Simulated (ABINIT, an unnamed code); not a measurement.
**Selenium (P3_121, 3 atoms a cell): changed settings of a GW run in ABINIT**

What do changed inputs do to GW on Selenium (P3_121, 3 atoms a cell)?

Calculated with ABINIT 10.8.3; PBE and many-body steps on it, plane waves.

### 1. Starting point

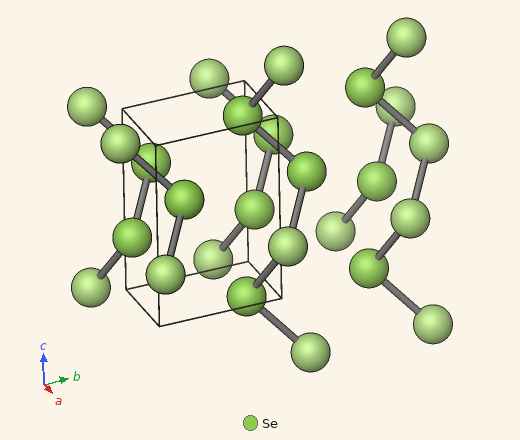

The starting structure, seen slightly off an axis (selenium green). 1×2×1 cells are drawn. Some periodic images of atoms are drawn too.

The cell and positions come from the Crystallography Open Database and are kept as given unless a step says otherwise.

### 2. Screening, 3×3×4 mesh, 135 bands, screening to 141.5 eV

This step: ABINIT 10.8.3; RPA screening on PBE, plane waves, norm-conserving pseudopotentials.

The RPA dielectric matrix is built and inverted for each q.

File run.abi:

```
acell 3*1.0 Angstrom
rprim 
  4.366199999998 0.000000000000 0.000000000000
  -2.183099999999 3.781240118002 0.000000000000
  0.000000000000 0.000000000000 4.953600000000
ntypat 1
znucl 34
natom 3
typat 1 1 1
xred 
  0.225400000000 0.000000000000 0.333333333333
  0.000000000000 0.225400000000 0.666666666667
  0.774600000000 0.774600000000 -0.000000000000
pp_dirpath "pseudos"
pseudos "Se.upf"
ecut 48
ngkpt 3 3 4
nshiftk 1
shiftk 0 0 0
kptopt 1
chksymbreak 0
istwfk *1
occopt 1
irdwfk 1
optdriver 3
nband 135
ecuteps 5.2
inclvkb 2
awtr 1
symchi 1
indata_prefix "in"
outdata_prefix "out"
tmpdata_prefix "tmp"
```

Command:

```bash
$ OMP_NUM_THREADS=1 mpirun -n 8 abinit run.abi > log
```

What it wrote:

```text
.Version 10.8.3 of ABINIT. v10.8.2 released Aug 2026.

 Symmetries : space group P3_1 2 1 (#152); Bravais hP (primitive hexag.)
[... echo of the input left out ...]
== DATASET  1 ==================================================================
-   mpi_nproc: 8, omp_nthreads: 1 (-1 if OMP is not activated)

--- !DatasetInfo
iteration_state: {dtset: 1, }
dimensions: {natom: 3, nkpt: 10, mband: 135, nsppol: 1, nspinor: 1, nspden: 1, mpw: 8799, }
cutoff_energies: {ecut:  48.0, pawecutdg:  -1.0, }
electrons: {nelect:   7.20000000E+01, charge:   0.00000000E+00, occopt:   1.00000000E+00, tsmear:   1.00000000E-02, }

 SCREENING: Calculation of the susceptibility and dielectric matrices

 Based on a program developped by R.W. Godby, V. Olevano, G. Onida, and L. Reining.
 Incorporated in ABINIT by V. Olevano, G.-M. Rignanese, and M. Torrent.
.Using double precision arithmetic ; gwpc =  8

[... cell and pseudopotentials left out ...]
--------------------------------------------------------------------------------

 ==== K-mesh for the wavefunctions ====
 Number of points in the irreducible wedge :    10
[... list of points left out ...]
 Together with  6 symmetry operations and time-reversal symmetry
 yields    36 points in the full Brillouin Zone.

 ==== Q-mesh for the screening function ====
 Number of points in the irreducible wedge :    10
[... list of points left out ...]
 Together with  6 symmetry operations and time-reversal symmetry
 yields    36 points in the full Brillouin Zone.

 setmesh: FFT mesh size selected  =    32x   32x   45
          total number of points  =        46080

 vcoul_init : cutoff-mode = AUXILIARY_FUNCTION
 q-points for optical limit:   1
     1)      0.000010    0.000020    0.000030

- screening: taking advantage of time-reversal symmetry
- Maximum band index for partially occupied states nbvw = 36
- Remaining bands to be divided among processors   nbcw = 99
- Number of bands treated by each node ~12

 Number of electrons calculated from density =   72.0000; Expected =   72.0000
 average of density, n =  0.130460
 r_s =    1.2231
 omega_plasma =   34.8413 [eV]

 calculating chi0 at frequencies [eV] :
  1    0.000000E+00    0.000000E+00
  2    0.000000E+00    3.484128E+01

--------------------------------------------------------------------------------
  q-point number  1        q = ( 0.000000, 0.000000, 0.000000) [r.l.u.]
--------------------------------------------------------------------------------
[... chi0 elements left out ...]
 For q-point:  0.000010 0.000020 0.000030
  dielectric constant =  12.3850
  dielectric constant without local fields =  14.2942

  Average fulfillment of the sum rule on Im[epsilon] for q-point    1 :     29.67  [%]
[... wings left out ...]
  q-point number  2        q = ( 0.333333, 0.000000, 0.000000) [r.l.u.]
--------------------------------------------------------------------------------
[... chi0 elements left out ...]
  Average fulfillment of the sum rule on Im[epsilon] for q-point    2 :     32.24  [%]

 [... 8 further q-points ...]
```

Wall time 91 s (8 MPI ranks of Arm Neoverse V2, shared host); peak memory 4 GiB.

Numbers from this step:

```yaml
eps_infinity_with_local_fields_on_this_mesh_along_the_program_s_q_direction: 12.38
the_same_without_local_fields: 14.29
plasma_frequency: 34.84 eV
plane_waves_in_the_screening_matrix: 315
```

Local fields lower ε∞ by 13 %. On a Γ-centred mesh this coarse the value itself is usually too large, while a short band sum pulls it down.

### 3. Base

The self-energy is evaluated for the states that the input lists, and the levels follow from it, in one-shot runs by the linearised quasiparticle equation.

This step: G0W0 on PBE, plane waves, norm-conserving pseudopotentials.

run.abi, as its differences from that of step 2:

```diff
@@ -24,8 +24,17 @@
 irdwfk 1
-optdriver 3
+optdriver 4
 nband 135
+gwcalctyp 0
+ecutsigx 48
+symsigma 1
+nkptgw 2
+kptgw 
+  0.3333333333 0.3333333333 0.5000000000
+  0.0000000000 0.0000000000 0.0000000000
+bdgw 
+  35 39
+  34 38
 ecuteps 5.2
-inclvkb 2
-awtr 1
-symchi 1
+irdscr 1
+ppmodel 1
 indata_prefix "in"
```

What it wrote:

```text
.Version 10.8.3 of ABINIT. v10.8.2 released Aug 2026.

 Symmetries : space group P3_1 2 1 (#152); Bravais hP (primitive hexag.)
[... echo of the input left out ...]
== DATASET  1 ==================================================================
-   mpi_nproc: 8, omp_nthreads: 1 (-1 if OMP is not activated)

--- !DatasetInfo
iteration_state: {dtset: 1, }
dimensions: {natom: 3, nkpt: 10, mband: 135, nsppol: 1, nspinor: 1, nspden: 1, mpw: 8799, }
cutoff_energies: {ecut:  48.0, pawecutdg:  -1.0, }
electrons: {nelect:   7.20000000E+01, charge:   0.00000000E+00, occopt:   1.00000000E+00, tsmear:   1.00000000E-02, }

 SIGMA: Calculation of the GW corrections

 Based on a program developped by R.W. Godby, V. Olevano, G. Onida, and L. Reining.
 Incorporated in ABINIT by V. Olevano, G.-M. Rignanese, and M. Torrent.
.Using double precision arithmetic ; gwpc =  8

[... cell and pseudopotentials left out ...]
--------------------------------------------------------------------------------

 ==== K-mesh for the wavefunctions ====
 Number of points in the irreducible wedge :    10
[... list of points left out ...]
 Together with  6 symmetry operations and time-reversal symmetry
 yields    36 points in the full Brillouin Zone.

 ==== Q-mesh for screening function ====
 Number of points in the irreducible wedge :    10
[... list of points left out ...]
 Together with  6 symmetry operations and time-reversal symmetry
 yields    36 points in the full Brillouin Zone.

 vcoul_init : cutoff-mode = AUXILIARY_FUNCTION
 q-points for optical limit:   1
     1)      0.000010    0.000020    0.000030
 setmesh: FFT mesh size selected  =    45x   45x   60
          total number of points  =       121500

 Number of electrons calculated from density =   72.0000; Expected =   72.0000
 average of density, n =  0.130460
 r_s =    1.2231
 omega_plasma =   34.8413 [eV]

 === KS Band Gaps ===
  >>>> For spin  1
   Minimum direct gap =   1.2613 [eV], located at k-point      :   0.3333  0.3333  0.5000
   Fundamental gap    =   1.2613 [eV], Top of valence bands at :   0.3333  0.3333  0.5000
                                       Bottom of conduction at :   0.3333  0.3333  0.5000
 SIGMA fundamental parameters:
 PLASMON POLE MODEL  1
 number of plane-waves for SigmaX                 8795
 number of plane-waves for SigmaC and W            315
 number of plane-waves for wavefunctions          8795
 number of bands                                   135
 number of independent spin polarizations            1
 number of spinorial components                      1
 number of k-points in IBZ                          10
 number of q-points in IBZ                          10
 number of symmetry operations                       6
 number of k-points in BZ                           36
 number of q-points in BZ                           36
 number of frequencies for dSigma/dE                 9
 frequency step for dSigma/dE [eV]                0.25
 number of omega for Sigma on real axis              0
 max omega for Sigma on real axis  [eV]           0.00
 zcut for avoiding poles [eV]                     0.10

 EPSILON^-1 parameters (SCR file):
 dimension of the eps^-1 matrix on file            315
 dimension of the eps^-1 matrix used               315
 number of plane-waves for wavefunctions          8795
 number of bands                                   135
 number of q-points in IBZ                          10
 number of frequencies                               2
 number of real frequencies                          1
 number of imag frequencies                          1

 matrix elements of self-energy operator (all in [eV])

 Perturbative Calculation

--- !SelfEnergy_ee
iteration_state: {dtset: 1, }
kpoint     : [   0.333,    0.333,    0.500, ]
spin       : 1
KS_gap     :    1.261
QP_gap     :    1.930
Delta_QP_KS:    0.669
data: !SigmaeeData |
     Band     E0 <VxcDFT>   SigX SigC(E0)      Z dSigC/dE  Sig(E)    E-E0       E
       35   4.066 -14.645 -16.399   1.560   0.785  -0.274 -14.798  -0.152   3.914
       36   4.066 -14.645 -16.399   1.560   0.785  -0.274 -14.798  -0.152   3.914
       37   5.327 -14.118 -10.310  -3.156   0.791  -0.264 -13.602   0.516   5.843
       38   7.003 -14.216  -9.793  -3.598   0.786  -0.273 -13.568   0.648   7.651
       39   7.003 -14.216  -9.793  -3.598   0.786  -0.273 -13.568   0.648   7.651

--- !SelfEnergy_ee
iteration_state: {dtset: 1, }
kpoint     : [   0.000,    0.000,    0.000, ]
spin       : 1
KS_gap     :    2.305
QP_gap     :    3.145
Delta_QP_KS:    0.840
data: !SigmaeeData |
     Band     E0 <VxcDFT>   SigX SigC(E0)      Z dSigC/dE  Sig(E)    E-E0       E
       34   2.240 -13.218 -16.259   2.575   0.771  -0.298 -13.577  -0.359   1.881
       35   2.240 -13.218 -16.259   2.575   0.771  -0.298 -13.577  -0.359   1.881
       36   3.873 -14.174 -16.657   2.164   0.779  -0.284 -14.422  -0.248   3.624
       37   6.177 -14.128  -9.811  -3.564   0.786  -0.272 -13.536   0.592   6.769
       38   6.177 -14.128  -9.811  -3.564   0.786  -0.272 -13.536   0.592   6.769

== END DATASET(S) ==============================================================
================================================================================

 -outvars: echo values of variables after computation  --------
           etotal      0.0000000000E+00
            nband         135
             nkpt          10
          spgroup         152
 [... the other variables as echoed above ...]

 Calculation completed.
```

Elapsed: 11 s, on 8 MPI ranks; peak memory 2.4 GiB; 87 s of CPU time.

This step gave:

* G0W0 gap on the points computed: 1.929 eV
* starting gap on the mesh: 1.261 eV
* k of the valence top: 0.3333, 0.3333, 0.5
* k of the conduction bottom: 0.3333, 0.3333, 0.5
* Z at the valence top: 0.785
* Z at the conduction bottom: 0.791
* least direct G0W0 gap on the computed points: 1.929 eV

The gap on the mesh goes from 1.26 eV to 1.93 eV, a correction of +0.67 eV.

### 4. No symmetry in the self-energy

run.abi, as its differences from that of step 3:

```diff
@@ -28,3 +28,3 @@
 ecutsigx 48
-symsigma 1
+symsigma 0
 nkptgw 2
```

What it wrote:

```text
.Version 10.8.3 of ABINIT. v10.8.2 released Aug 2026.

 Symmetries : space group P3_1 2 1 (#152); Bravais hP (primitive hexag.)
[... echo of the input left out ...]
== DATASET  1 ==================================================================
-   mpi_nproc: 8, omp_nthreads: 1 (-1 if OMP is not activated)

--- !DatasetInfo
iteration_state: {dtset: 1, }
dimensions: {natom: 3, nkpt: 10, mband: 135, nsppol: 1, nspinor: 1, nspden: 1, mpw: 8799, }
cutoff_energies: {ecut:  48.0, pawecutdg:  -1.0, }
electrons: {nelect:   7.20000000E+01, charge:   0.00000000E+00, occopt:   1.00000000E+00, tsmear:   1.00000000E-02, }

 SIGMA: Calculation of the GW corrections

 Based on a program developped by R.W. Godby, V. Olevano, G. Onida, and L. Reining.
 Incorporated in ABINIT by V. Olevano, G.-M. Rignanese, and M. Torrent.
.Using double precision arithmetic ; gwpc =  8

[... cell and pseudopotentials left out ...]
--------------------------------------------------------------------------------

 ==== K-mesh for the wavefunctions ====
 Number of points in the irreducible wedge :    10
[... list of points left out ...]
 Together with  6 symmetry operations and time-reversal symmetry
 yields    36 points in the full Brillouin Zone.

 ==== Q-mesh for screening function ====
 Number of points in the irreducible wedge :    10
[... list of points left out ...]
 Together with  6 symmetry operations and time-reversal symmetry
 yields    36 points in the full Brillouin Zone.

 vcoul_init : cutoff-mode = AUXILIARY_FUNCTION
 q-points for optical limit:   1
     1)      0.000010    0.000020    0.000030
 setmesh: FFT mesh size selected  =    45x   45x   60
          total number of points  =       121500

 Number of electrons calculated from density =   72.0000; Expected =   72.0000
[...]
number of omega for Sigma on real axis              0
 max omega for Sigma on real axis  [eV]           0.00
 zcut for avoiding poles [eV]                     0.10

 EPSILON^-1 parameters (SCR file):
 dimension of the eps^-1 matrix on file            315
 dimension of the eps^-1 matrix used               315
 number of plane-waves for wavefunctions          8795
 number of bands                                   135
 number of q-points in IBZ                          10
 number of frequencies                               2
 number of real frequencies                          1
 number of imag frequencies                          1

 matrix elements of self-energy operator (all in [eV])

 Perturbative Calculation

--- !SelfEnergy_ee
iteration_state: {dtset: 1, }
kpoint     : [   0.333,    0.333,    0.500, ]
spin       : 1
KS_gap     :    1.261
QP_gap     :    1.930
Delta_QP_KS:    0.668
data: !SigmaeeData |
     Band     E0 <VxcDFT>   SigX SigC(E0)      Z dSigC/dE  Sig(E)    E-E0       E
       35   4.066 -14.645 -16.399   1.560   0.785  -0.274 -14.798  -0.152   3.913
       36   4.066 -14.645 -16.399   1.560   0.785  -0.274 -14.798  -0.152   3.914
       37   5.327 -14.118 -10.310  -3.156   0.791  -0.264 -13.602   0.516   5.843
[...]
--- !SelfEnergy_ee
iteration_state: {dtset: 1, }
kpoint     : [   0.000,    0.000,    0.000, ]
spin       : 1
KS_gap     :    2.305
QP_gap     :    3.145
Delta_QP_KS:    0.840
data: !SigmaeeData |
     Band     E0 <VxcDFT>   SigX SigC(E0)      Z dSigC/dE  Sig(E)    E-E0       E
[...]
37   6.177 -14.128  -9.811  -3.565   0.786  -0.272 -13.536   0.592   6.769
       38   6.177 -14.128  -9.811  -3.564   0.786  -0.272 -13.536   0.592   6.769

== END DATASET(S) ==============================================================
================================================================================

 -outvars: echo values of variables after computation  --------
           etotal      0.0000000000E+00
            nband         135
             nkpt          10
          spgroup         152
 [... the other variables as echoed above ...]

 Calculation completed.
```

Run time: 29 s. Hardware: 8 MPI ranks; peak memory 2.4 GiB; 3.9 min of CPU time.

Numbers from this step:

| Quantity | Value |
| --- | --- |
| G0W0 gap on the points computed | 1.929 eV |
| starting gap on the mesh | 1.261 eV |
| k of the valence top | 0.3333, 0.3333, 0.5 |
| k of the conduction bottom | 0.3333, 0.3333, 0.5 |
| Z at the valence top | 0.785 |
| Z at the conduction bottom | 0.791 |
| least direct G0W0 gap on the computed points | 1.929 eV |

Against G0W0 in ABINIT (3×3×4 mesh, 135 bands, screening to 141.5 eV, Godby-Needs plasmon pole), the gap moves by +0.000 eV.

(Continued in part 2 of 2.)

[Paths, hosts, dates, memory and timing lines, banners, echoed tables and standing remarks are left out of the program output.]

[Logs are printed without paths, hosts, clocks, repeated set-up lines and the standing remarks that a program may print on its own settings, such as how far it seeks lower states.]

[Runs of the session that timed out or met a known fault of the program may be left out.]

[Hosts, paths, dates, database ids (printed as entryN), source tags and the programs' standing remarks are cut or masked in the printed files.]

[G0W0 gaps are taken among the corrected bands and points alone; a level outside them can change the order at an edge.]

[Where the unnamed code stands beside ABINIT at settings called matched, ABINIT's density can come from a denser mesh and the files from another edition; pairs whose starting gaps differed by over 0.03 eV were left out, so agreement reads better than it is.]
